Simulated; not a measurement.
Single-point calculation, with input and output: In₂SbAs (charge −0.25)

- system: In₂SbAs (R3m, 4 atoms in the cell, total charge −0.25)
- method: DFT r2SCAN, scalar-relativistic, plane waves, PAW, no spin polarisation

The structure derives from a Materials Project entry.

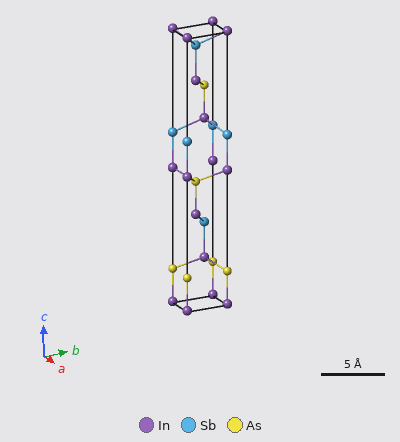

Fig. 1: The input geometry (ball-and-stick view of the cell 3 times as large as that of the calculation, set on its symmetry axes, seen slightly off an axis).

### Summary

```tsv
quantity	value
outcome	converged
space group (tolerance 0.01 Å)	R3m (160)
electrons treated	56.250
free energy	−22586.6086 eV
Fermi energy	7.776 eV
gap on the k-point mesh	none (metallic)
pressure	−1.00 GPa
largest force (length of the vector)	0.147 eV/Å
hardware	2 threads of Intel Xeon (Granite Rapids), 32 GiB of memory available, shared host
wall time	54 s (CPU time 1.8 min)
peak memory	1.4 GiB
```

### Notes

The program warns: the k-point mesh lowers the symmetry that the run can use.

### Input
```yaml
crystal:
  lattice:
    - [-2.2698330372, 3.9314661452, 0.0]
    - [-4.5396660744, 0.0, 0.0]
    - [-2.2698330372, 1.3104887151, 7.4013705548]
  atoms:
    - { symbol: In, position: [0.004911, 0.004911, 0.985267] }
    - { symbol: In, position: [0.495133, 0.495133, 0.514601] }
    - { symbol: Sb, position: [0.624691, 0.624691, 0.125927] }
    - { symbol: As, position: [0.125265, 0.125265, 0.624205] }
total_charge: -0.25
basis:
  ecutwfc: 500
  fft_grid_basis: typed
kpoints:
  mp_grid: { grid: [9, 9, 10] }
hamiltonian:
  xc: r2scan
scf:
  occupations: { method: gaussian, width: 0.05 }
output:
  forces: true
  stress: true
  eigenvalues: true
  bader: true
  write_density: true
  volumetric_format: npy
```

Launched with:
```bash
dft run input.yaml --threads 2 --pin off --max-ram 4096MiB --backend cpu --events-out ev --progress --plain --runs-dir out
```

### Output
```
Warning: crystal.symmetry: narrowed to the stabiliser of the k-point mesh — unitary ops 6 → 2; excluded 4 operations that carry a point of the 9×9×10 mesh (shift [0, 0, 0]) off the mesh (the run samples exactly the mesh kpoints.mp_grid names, as under crystal.symmetry.detect: false, and its converged state has the mesh's symmetry, not the crystal's; ε∞, the Born charges and the force constants of a linear response (`dielectric:` by the response, `phonons.method: dfpt`) are averaged over those of the crystal's operations that the state keeps within a tolerance, where `mesh_tensors`, `unaveraged_element` or `gamma_mean_max_change_ev_ang2` stands beside them; a row that `dielectric.field_direction` solves alone is averaged likewise, with nothing beside; a Γ-centred mesh of equal divisions is mapped onto itself by every operation and keeps the whole group, as does a half-shifted one under kpoints.further_shifts: images)
Engine: dft, x86_64-unknown-linux-gnu
Pseudopotentials: kind: paw
Pseudopotential: In, paw, valence charge 13, recommended cutoff 500 eV (meta_gga), In.paw
Pseudopotential: Sb, paw, valence charge 15, recommended cutoff 500 eV (meta_gga), Sb.paw
Pseudopotential: As, paw, valence charge 15, recommended cutoff 500 eV (meta_gga), As.paw
Functional definition: r2SCAN
  parameter k0 = 0.174
  parameter k1 = 0.065
  parameter a1 = 4.9479
  exchange = r2scan_x(k0 = k0, k1 = k1, a1 = a1)
  correlation = r2scan_c
Crystal: 4 atoms, lattice volume = 132.096 Å³
Basis set: ecut = 500 eV, 3369 PW (Γ), exchange–correlation on 144×144×240 points (64 copies of the dense FFT grid, shifted against one another)
Bands: 34, of which v1, the nominal top of the filled ones, is band 28 counted from 1 (27 counted from 0)
Symmetry: 2 space group operations
k-points: 230 of 810 (time reversal used)
Non-local potential: In, projectors of the file, l = 0: 2, l = 1: 2, l = 2: 2, l = 3: 2
Non-local potential: Sb, projectors of the file, l = 0: 2, l = 1: 2, l = 2: 2, l = 3: 2
Non-local potential: As, projectors of the file, l = 0: 2, l = 1: 2, l = 2: 3, l = 3: 1
PAW form: soft (Blöchl's): semilocal exchange-correlation on the pseudo side does not see the compensation charge
PAW frozen core: In, regenerated for the run's functional (the file was generated under x = pbe(κ = 0.804, μ = 0.2195149727645171), c = pbe(β = 0.06672455060314922))
PAW frozen core: Sb, regenerated for the run's functional (the file was generated under x = pbe(κ = 0.804, μ = 0.2195149727645171), c = pbe(β = 0.06672455060314922))
PAW frozen core: As, regenerated for the run's functional (the file was generated under x = pbe(κ = 0.804, μ = 0.2195149727645171), c = pbe(β = 0.06672455060314922))
PAW one-centre angular grid: In, 590 points (default); XC on 289 of its mesh's 2783 points in the sphere
PAW one-centre angular grid: Sb, 590 points (default); XC on 160 Gauss nodes
PAW one-centre angular grid: As, 590 points (default); XC on 160 Gauss nodes
Initial density: superposition of atomic densities (neutral atoms scaled as one to the charged cell's electrons: chi_scale 0, normalization atom), corrected by the library's trained network
Initial wavefunctions: pseudopotential atomic-orbital guess
Functional: x = r2scan, c = r2scan; τ floored in thin density (d = 2e-4 eV/Å³)
SCF iter   1: F=—  HF=-22586.638930 eV  |F-HF|=—  |Δ(HF+E_count)|=         —  Δρ=7.53e-3  dr2=1.22e-1  dr2_τ=1.19e-2  ethr=1.77e-3  ⟨swp⟩=7.0  Hψ=34203  notcnv=0
preconditioner: auto → LDOS  [metal: Δε(μ)=0.007 eV  Ē_g=13.868 eV  σ=0.050 eV  W_gap=0.08  n_scr=28 (ndim 8)  ℏωp=19.5 eV  f_vac=0.125  D(μ)=0.76/eV (n_scr^D=2)  β→1.0]
SCF iter   2: F=—  HF=-22586.625093 eV  |F-HF|=—  |Δ(HF+E_count)|=   1.38e-2  Δρ=5.05e-3  dr2=4.25e-2  dr2_τ=2.72e-4  ethr=2.17e-4  ⟨swp⟩=3.0  Hψ=16977  notcnv=0  defer=340
SCF iter   3: F=—  HF=-22586.609757 eV  |F-HF|=—  |Δ(HF+E_count)|=   1.53e-2  Δρ=1.15e-3  dr2=5.56e-3  dr2_τ=9.30e-5  ethr=7.56e-5  ⟨swp⟩=3.0  Hψ=14501  notcnv=0  defer=340
SCF iter   4: F=—  HF=-22586.608723 eV  |F-HF|=—  |Δ(HF+E_count)|=   1.03e-3  Δρ=3.99e-4  dr2=7.13e-4  dr2_τ=2.22e-5  ethr=9.88e-6  ⟨swp⟩=2.0  Hψ=13548  notcnv=0  defer=340
SCF iter   5: F=—  HF=-22586.608573 eV  |F-HF|=—  |Δ(HF+E_count)|=   1.50e-4  Δρ=1.22e-4  dr2=2.21e-5  dr2_τ=5.15e-7  ethr=1.27e-6  ⟨swp⟩=2.0  Hψ=12811  notcnv=0  defer=340
SCF iter   6: F=—  HF=-22586.608582 eV  |F-HF|=—  |Δ(HF+E_count)|=   9.14e-6  Δρ=2.99e-5  dr2=2.28e-6  dr2_τ=3.94e-8  ethr=3.94e-8  ⟨swp⟩=3.0  Hψ=14167  notcnv=0  defer=340
SCF iter   7: F=—  HF=-22586.608582 eV  |F-HF|=—  |Δ(HF+E_count)|=   6.42e-7  Δρ=1.03e-5  dr2=1.55e-7  dr2_τ=4.59e-9  ethr=4.06e-9  ⟨swp⟩=2.0  Hψ=13966  notcnv=0  defer=340
SCF iter   8: F=-22586.608582 eV  HF=-22586.608582 eV  |F-HF|=6.78e-9  |Δ(HF+E_count)|=   8.71e-8  Δρ=2.10e-6  dr2=5.41e-9  dr2_τ=4.08e-10  ethr=1.78e-10  ⟨swp⟩=10.8  Hψ=36381  notcnv=0
SCF 1 converged in 8 iterations: F = -22586.608582 eV  dr2 = 5.41e-9
  greatest PAW one-centre occupation: 0.999 electrons in one spin orbital (limit 2), on the As atom at site 3 (counted from 0), in its partial waves of l = 2
SCF converged after 8 iterations
Free energy (F): -22586.608582 eV
Harris-Foulkes:  -22586.608582 eV  (|F-HF|=6.78e-9)
Internal energy: -22586.607533 eV  (E = F + TS)
E sigma→0 (E₀):  -22586.608058 eV
Entropy (-TS):   -0.001049 eV (-0.262 meV/atom)
Fermi energy:    7.775570 eV
--- Per-component energies (eV) ---
  E_band       = -649.814216
  E_kinetic    = 795.687107
  E_local      = -6693.665929  (includes V_loc(G=0)·N_el)
  E_nonlocal   = 429.133031
  E_hartree    = 3054.170624
  E_xc         = -604.133087
  E_vxc        = -401.733615  (∫ρ·V_xc dr)
  E_paw        = -14819.355156  (= ΣΔE_a)
  E_vpaw       = -913.982401  (= ΣTr[D̂ρ^β])
  E_aug_tail   = 0.000009  (compensation charges beyond the density's cutoff)
  E_vtau       = 26.404889  (kinetic-family band-sum trace: ∫τ·v_τ [+ j·A + Jᵃ·Aᵃ] dr)
  E_ewald      = -4749.423854
  E_core_change = 0.979721  (= ΣΔE_core)
  E_smearing   = -0.001049  (= −TS)
  E_closure    = 0.000000  (closes the sum)
  E_deformation_potential = -3.051116  (in the stress; not in F)
  Σ components = -22586.608582   (vs F -22586.608582, Δ=0.00e0)
--- Forces (eV/Å), atoms counted from 1 ---
  atom   1  In    -0.00161276     0.00093113    -0.11705183
  atom   2  In    -0.00286008     0.00165127     0.14667493
  atom   3  Sb     0.00158951    -0.00091771     0.05219604
  atom   4  As     0.00288271    -0.00166433    -0.08182030
  max |Σ_I F_I| component: 1.16e-6 eV/Å
--- Stress (GPa, compression-positive) ---
       -0.942705       0.008241      -0.007261
        0.008241      -0.933190       0.004192
       -0.007261       0.004192      -1.110309
  P = ⅓ Tr σ = -0.9954 GPa (-9.954 kbar)
--- Band table (eV; the first three rows and the last of 230) ---
  k-point 0: bands = ["-29.1386", "-29.1386", "-29.1322", "-29.1275", "-29.1272", "-22.4770", "-22.4770", "-22.4769", "-22.4574", "-22.4573", "-8.4269", "-8.3578", "-8.3578", "-8.3576", "-8.3334", "-8.3334", "-8.2711", "-8.2710", "-8.2611", "-8.2610", "-4.9261", "-3.3077", "1.0057", "5.4707", "5.4710", "6.0104", "6.4683", "6.6198", "6.6200", "7.7029", "10.1609", "10.1609", "10.2019", "10.9706"]
  k-point 1: bands = ["-29.1386", "-29.1386", "-29.1322", "-29.1275", "-29.1272", "-22.4770", "-22.4770", "-22.4769", "-22.4574", "-22.4573", "-8.4258", "-8.3590", "-8.3572", "-8.3570", "-8.3338", "-8.3337", "-8.2712", "-8.2711", "-8.2612", "-8.2612", "-4.9100", "-3.3486", "1.1006", "5.4837", "5.4840", "5.6013", "6.5912", "6.5914", "6.7237", "7.7882", "10.2048", "10.2091", "10.2091", "10.9763"]
  k-point 2: bands = ["-29.1386", "-29.1386", "-29.1322", "-29.1275", "-29.1272", "-22.4770", "-22.4770", "-22.4769", "-22.4574", "-22.4573", "-8.4228", "-8.3623", "-8.3555", "-8.3554", "-8.3348", "-8.3347", "-8.2715", "-8.2714", "-8.2616", "-8.2616", "-4.8647", "-3.4559", "1.3713", "4.9554", "5.5204", "5.5207", "6.5148", "6.5150", "6.9492", "7.9839", "10.2719", "10.3401", "10.3402", "10.9890"]
  k-point 229: bands = ["-29.1387", "-29.1385", "-29.1320", "-29.1274", "-29.1273", "-22.4776", "-22.4759", "-22.4754", "-22.4574", "-22.4559", "-8.4549", "-8.4194", "-8.3348", "-8.3258", "-8.3160", "-8.3127", "-8.2800", "-8.2733", "-8.2643", "-8.2607", "-3.8844", "-2.5370", "1.1133", "1.2888", "3.8258", "3.8942", "4.5842", "4.8867", "8.9787", "9.4675", "10.4013", "10.6148", "11.3799", "11.8723"]
--- Bader charges: 4 sites ---
  site symbol  charge [e]  shift [e]
     0     In      0.5409     0.0008
     1     In      0.6627     0.0007
     2     Sb     -0.6110     0.0004
     3     As     -0.8426     0.0011
  estimated error of the sums over rays = 3.0e-4 e
```

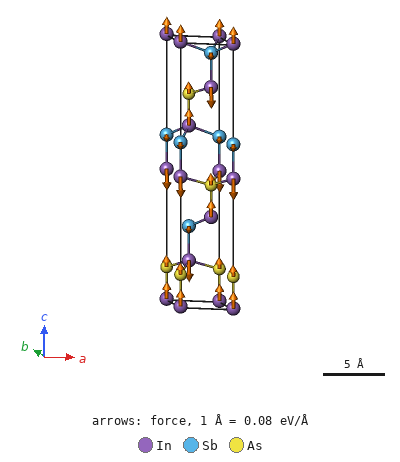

Fig. 2: Forces on the atoms as orange arrows (ball-and-stick view of the cell 3 times as large as that of the calculation, set on its symmetry axes, seen slightly off an axis). The largest act on In2 (0.15 eV/Å); In1 (0.12 eV/Å); As4 (0.08 eV/Å); Sb3 (0.05 eV/Å). Atoms are counted from 1 in the order of the input and aren't labelled in the picture. The geometry is not a stationary point of this energy.

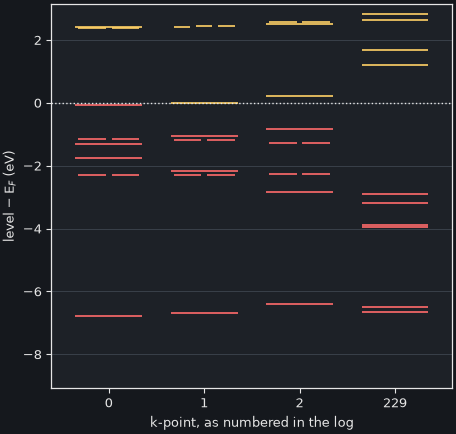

Fig. 3: Kohn–Sham levels near the Fermi level (dotted) at the few k-points that the log prints; levels within 0.02 eV of each other stand side by side. The system is metallic on the full mesh.
